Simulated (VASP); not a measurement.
# Density of states of Sn

Sn, tetragonal, space group I4₁/amd (No. 141); a = 5.797 Å and c = 3.236 Å. A PBE-D3(BJ) calculation by VASP (12 × 12 × 12 k-points). The cell was relaxed with PBE-D3(BJ). Zero is the Fermi level.

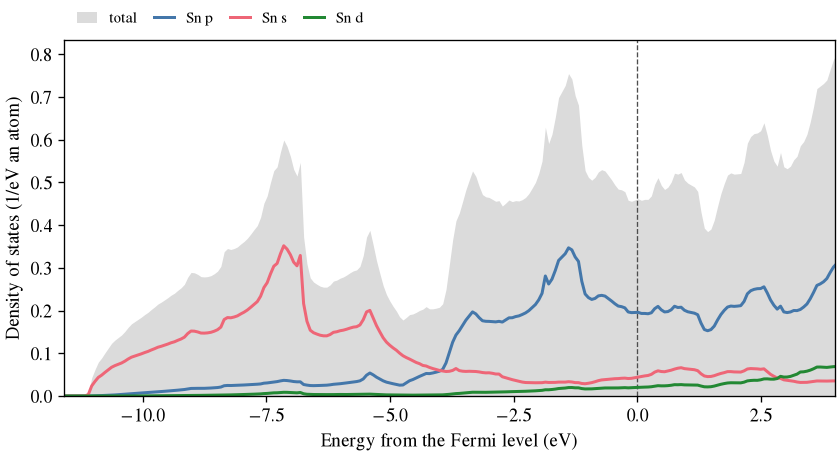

The density of states at the Fermi level is 0.46 per eV and atom. By $\gamma = \pi^2 k_B^2 N(E_F)/3$ this means an electronic heat capacity of 1.1 mJ/(mol K²) times the temperature, before electron–phonon coupling raises it. The filled states reach without a break from zero down to about −11.1 eV and hold 4 electrons an atom. The uppermost eV alone is mainly Sn p (about 45 %). The run's other 10 electrons an atom lie deeper. The curves by orbital and the shares of the total count only what lies inside spheres round the atoms; the rest lies between them. No spin–orbit coupling is included, which for Sn changes the states noticeably.

Run time: 34 s on 2 MPI ranks of Intel Xeon 6975P-C (Granite Rapids), shared host (VASP, SCF and DOS, PBE+D3(BJ), Sn, 2 atoms, k-mesh 12×12×12, cutoff 400 eV).
